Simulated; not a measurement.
## Geometry relaxation of GaSb (part 1 of 2)

- system: GaSb (2 atoms in the cell)
- method: DFT PBE, scalar-relativistic, plane waves, PAW, no spin polarisation

The structure derives from an entry of the Crystallography Open Database. It belongs to a series of runs on one base structure; here: film's bulk on the substrate's plane, third vector and atoms relaxed. Figures and captions count atoms from 1; the log counts them from 0 in places.

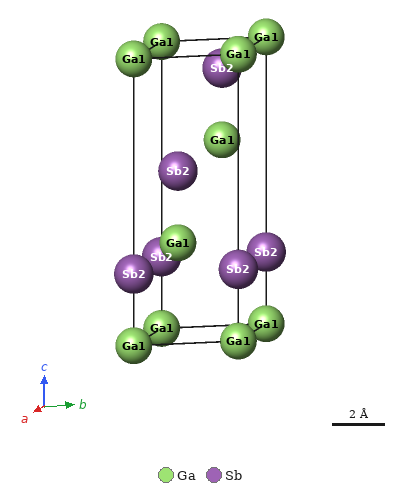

Fig. 1: The starting structure (spheres-only view of the cell 3 times as large as that of the calculation, set on its symmetry axes, seen slightly off an axis; atoms are numbered from 1 in the order of the input). An atom can appear more than once, as a periodic image.

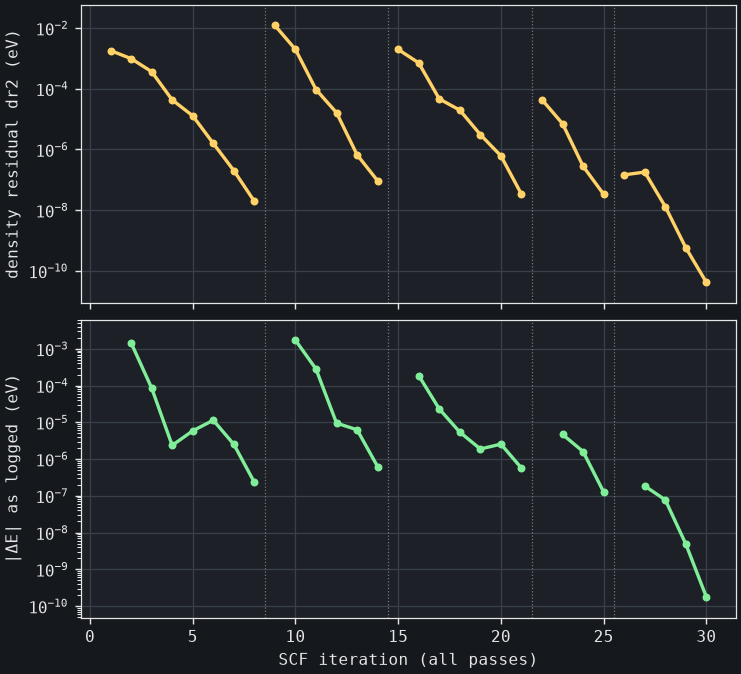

Fig. 2: Convergence of the self-consistent field: density residual dr2 and size of the energy change against the SCF iteration. The dotted lines part the SCF passes of the relaxation: geometry steps, rejected trials and re-solves on a re-selected basis. The 5 passes take 4 to 8 iterations each, 30 in all.

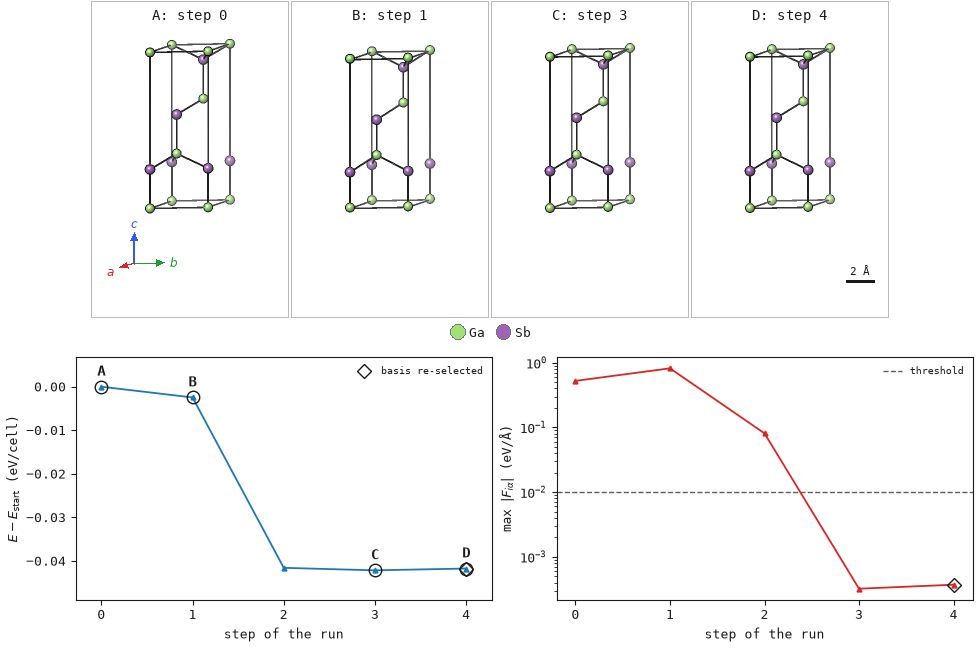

Fig. 3: Frames of the relaxation (ball-and-stick view of the cell 3 times as large as that of the calculation, set on its symmetry axes, seen slightly off an axis) above the curves, on which the letters mark them (the first geometry is step 0 here and step 1 in the log).

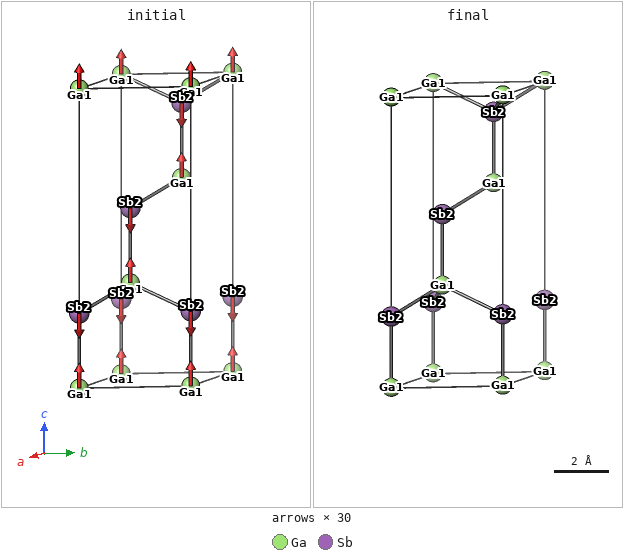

Fig. 4: Before (left) and after (right) the relaxation, at one scale (ball-and-stick view of the cell 3 times as large as that of the calculation, set on its symmetry axes, seen slightly off an axis). The red arrows give the displacements (without the part carried along by the change of the cell), magnified 30 times. After 3 geometry steps the energy has fallen by 42.2 meV per cell of the calculation. The largest force component goes from 0.52 to 0.00037 eV/Å. The pressure goes from 2.34 to 3.38 GPa. The largest moves relative to the cell, 0.033 Å, are those of Ga1 and Sb2. Largest moves by element: Sb 0.033 Å, Ga 0.033 Å. The drawn cell changes as follows: a = b stay at 4.214 Å, c 11.315 → 10.972 Å (−3.0 %); the volume changes by −3.0 %. Among the contacts that change: Ga1–Sb2 2.829 → 2.678 Å. The space group stays R3m (No. 160). A last SCF at the same geometry on a re-selected plane-wave basis shifts the energy by +0.4 meV per cell of the calculation. (Atoms are counted from 1 in the order of the input.)

The input that produced these results follows, with the program's output.

Input file:
```yaml
crystal:
  lattice:
    - [4.2144047888, 0.0, 0.0]
    - [-2.1072023944, 3.6497816089, 0.0]
    - [2.1072023944, -1.2165938696, 3.7716398843]
  atoms:
    - { symbol: Ga, position: [0.0, 0.0, 0.0] }
    - { symbol: Sb, position: [0.75, 0.25, 0.75] }
basis:
  ecutwfc: 420
kpoints:
  mp_grid: { grid: [9, 9, 9] }
hamiltonian:
  xc: pbe
scf:
  occupations: { method: gaussian, width: 0.1 }
output:
  forces: true
  stress: true
  eigenvalues: true
relax:
  adjacent_minimum: "off"
  f_tol: 0.01
  max_steps: 50
  cell: { fix: [a, b, gamma], stress_tol: 0.1 }
```

Launch command:
```bash
dft run input.yaml --threads 1 --pin off --max-ram 2560MiB --backend cpu --events-out ev --progress --plain --runs-dir out
```

What the program printed:
```
Engine: dft, aarch64-unknown-linux-gnu
Pseudopotentials: kind: paw
Pseudopotential: Ga, paw, valence charge 13, recommended cutoff 420 eV (normal), Ga.paw
Pseudopotential: Sb, paw, valence charge 15, recommended cutoff 420 eV (normal), Sb.paw
Functional definition: PBE
  parameter kappa = 0.804
  parameter beta = 0.06672455060314922
  exchange = pbe_x(kappa = kappa, mu = beta*pi^2/3)
  correlation = pbe_c(beta = beta)
Crystal: 2 atoms, lattice volume = 58.014 Å³
Basis set: ecut = 420 eV, 1153 PW (Γ), exchange–correlation on 60×60×64 points (8 copies of the dense FFT grid, shifted against one another)
Bands: 18, of which v1, the nominal top of the filled ones, is band 14 counted from 1 (13 counted from 0)
Symmetry: 6 space group operations
Space group: R3m (ITA 160), of the structure as read, at distance tolerance 3.9e-5 Å
k-points: 85 of 729 (time reversal used)
Non-local potential: Ga, projectors of the file, l = 0: 2, l = 1: 2, l = 2: 3, l = 3: 1
Non-local potential: Sb, projectors of the file, l = 0: 2, l = 1: 2, l = 2: 2, l = 3: 2
PAW form: soft (Blöchl's): semilocal exchange-correlation on the pseudo side does not see the compensation charge
PAW one-centre angular grid: Ga, 590 points (default); XC on 64 Gauss nodes
PAW one-centre angular grid: Sb, 590 points (default); XC on 64 Gauss nodes
Initial density: superposition of atomic densities (neutral atoms: chi_scale 0, normalization atom), corrected by the library's trained network
Initial wavefunctions: pseudopotential atomic-orbital guess
Functional: x = pbe(κ = 0.804, μ = 0.2195149727645171), c = pbe(β = 0.06672455060314922)
SCF iter   1: F=—  HF=-10267.724397 eV  |F-HF|=—  |Δ(HF+E_count)|=         —  Δρ=1.37e-3  dr2=1.82e-3  ethr=1.77e-3  ⟨swp⟩=5.9  Hψ=7639  notcnv=0
preconditioner: auto → Kerker (q_TF=auto, 2.416 Å⁻¹)  [metal: Δε(μ)=0.015 eV  Ē_g=14.529 eV  σ=0.100 eV  W_gap=0.08  n_scr=14 (ndim 8)  ℏωp=20.7 eV  f_vac=0.094  D(μ)=0.10/eV (n_scr^D=0)]
SCF iter   2: F=—  HF=-10267.722933 eV  |F-HF|=—  |Δ(HF+E_count)|=   1.46e-3  Δρ=9.20e-4  dr2=9.88e-4  ethr=6.51e-6  ⟨swp⟩=2.8  Hψ=3696  notcnv=0
SCF iter   3: F=—  HF=-10267.722848 eV  |F-HF|=—  |Δ(HF+E_count)|=   8.59e-5  Δρ=5.52e-4  dr2=3.68e-4  ethr=3.53e-6  ⟨swp⟩=2.0  Hψ=1957  notcnv=0
SCF iter   4: F=—  HF=-10267.722845 eV  |F-HF|=—  |Δ(HF+E_count)|=   2.36e-6  Δρ=2.96e-4  dr2=4.31e-5  ethr=1.31e-6  ⟨swp⟩=3.0  Hψ=2726  notcnv=0
SCF iter   5: F=—  HF=-10267.722851 eV  |F-HF|=—  |Δ(HF+E_count)|=   5.86e-6  Δρ=1.40e-4  dr2=1.29e-5  ethr=1.54e-7  ⟨swp⟩=2.0  Hψ=2693  notcnv=0
SCF iter   6: F=—  HF=-10267.722862 eV  |F-HF|=—  |Δ(HF+E_count)|=   1.14e-5  Δρ=3.81e-5  dr2=1.59e-6  ethr=4.62e-8  ⟨swp⟩=2.0  Hψ=2294  notcnv=0
SCF iter   7: F=—  HF=-10267.722865 eV  |F-HF|=—  |Δ(HF+E_count)|=   2.52e-6  Δρ=2.06e-5  dr2=2.02e-7  ethr=5.69e-9  ⟨swp⟩=3.0  Hψ=2722  notcnv=0
SCF iter   8: F=-10267.722865 eV  HF=-10267.722865 eV  |F-HF|=4.58e-9  |Δ(HF+E_count)|=   2.33e-7  Δρ=5.12e-6  dr2=1.96e-8  ethr=3.57e-10  ⟨swp⟩=6.0  Hψ=6796  notcnv=0
SCF 1 converged in 8 iterations: F = -10267.722865 eV  dr2 = 1.96e-8
  greatest PAW one-centre occupation: 0.995 electrons in one spin orbital (limit 2), on the Sb atom at site 1 (counted from 0), in its partial waves of l = 2
relax step   1: F+E_penalty+E_count = -10267.72286520 eV  Δ(F+E_penalty+E_count) = +0.000e0 eV  max|allowed force component| = 5.243e-1 eV/Å  Δτ_max = 0.0000 Å  P = +2.344 GPa  Ω = 58.014 Å³  fix = [a, b, gamma]  reactions: a +5.348, b +5.348 GPa  (8 SCF iters, dr2 threshold 1.00e-7 eV, accepted)
Crystal: 2 atoms, lattice volume = 55.307 Å³
Basis set: ecut = 420 eV, 1075 PW (Γ), exchange–correlation on 60×60×64 points (8 copies of the dense FFT grid, shifted against one another)
Initial density: handed on by an earlier stage of this run
Initial wavefunctions: those handed on with the density
iter 1 solved again at ethr=4.11e-5 eV; its pass at ethr=3.10e-3 eV (dr2=1.15e-2 eV) is discarded
SCF iter   1: F=—  HF=-10267.726769 eV  |F-HF|=—  |Δ(HF+E_count)|=         —  Δρ=6.55e-3  dr2=1.22e-2  ethr=4.11e-5  ⟨swp⟩=1.8  Hψ=10421  notcnv=0
preconditioner: auto → none  [insulator: Δε(μ)=0.105 eV  Ē_g=14.725 eV  σ=0.100 eV  W_gap=0.54  n_scr=14 (ndim 8)  ℏωp=21.2 eV  f_vac=0.057  D(μ)=0.11/eV (n_scr^D=0)  ε∞_Penn≈3.1]
SCF iter   2: F=—  HF=-10267.725053 eV  |F-HF|=—  |Δ(HF+E_count)|=   1.72e-3  Δρ=2.76e-3  dr2=1.99e-3  ethr=4.11e-5  ⟨swp⟩=2.3  Hψ=2419  notcnv=0
SCF iter   3: F=—  HF=-10267.725335 eV  |F-HF|=—  |Δ(HF+E_count)|=   2.82e-4  Δρ=5.31e-4  dr2=9.45e-5  ethr=7.10e-6  ⟨swp⟩=2.1  Hψ=1992  notcnv=0
SCF iter   4: F=—  HF=-10267.725345 eV  |F-HF|=—  |Δ(HF+E_count)|=   9.51e-6  Δρ=1.85e-4  dr2=1.63e-5  ethr=3.38e-7  ⟨swp⟩=2.0  Hψ=2720  notcnv=0
SCF iter   5: F=—  HF=-10267.725339 eV  |F-HF|=—  |Δ(HF+E_count)|=   6.26e-6  Δρ=4.82e-5  dr2=6.67e-7  ethr=5.82e-8  ⟨swp⟩=2.0  Hψ=2295  notcnv=0
SCF iter   6: F=-10267.725339 eV  HF=-10267.725339 eV  |F-HF|=1.85e-8  |Δ(HF+E_count)|=   6.23e-7  Δρ=1.47e-5  dr2=9.29e-8  ethr=7.14e-10  ⟨swp⟩=7.1  Hψ=8362  notcnv=0
SCF 2 converged in 6 iterations: F = -10267.725339 eV  dr2 = 9.29e-8
relax step   2: F+E_penalty+E_count = -10267.72533917 eV  Δ(F+E_penalty+E_count) = -2.474e-3 eV  max|allowed force component| = 8.202e-1 eV/Å  Δτ_max = 0.0712 Å  P = +4.366 GPa  Ω = 55.307 Å³  energy of the carried Pulay correction = +6.035e-4 eV  fix = [a, b, gamma]  reactions: a +4.343, b +4.343 GPa  (6 SCF iters, dr2 threshold 2.00e-7 eV, accepted)
Crystal: 2 atoms, lattice volume = 56.076 Å³
Basis set: ecut = 420 eV, 1111 PW (Γ), exchange–correlation on 60×60×64 points (8 copies of the dense FFT grid, shifted against one another)
iter 1 solved again at ethr=6.82e-6 eV; its pass at ethr=3.10e-3 eV (dr2=1.91e-3 eV) is discarded
```

Run time: the PBE cell relaxation behind this (2 atoms in its input) took 61 s of wall time on one thread of Arm Neoverse V1, with a peak memory of 0.4 GiB. The host was shared, and the program was a development build.
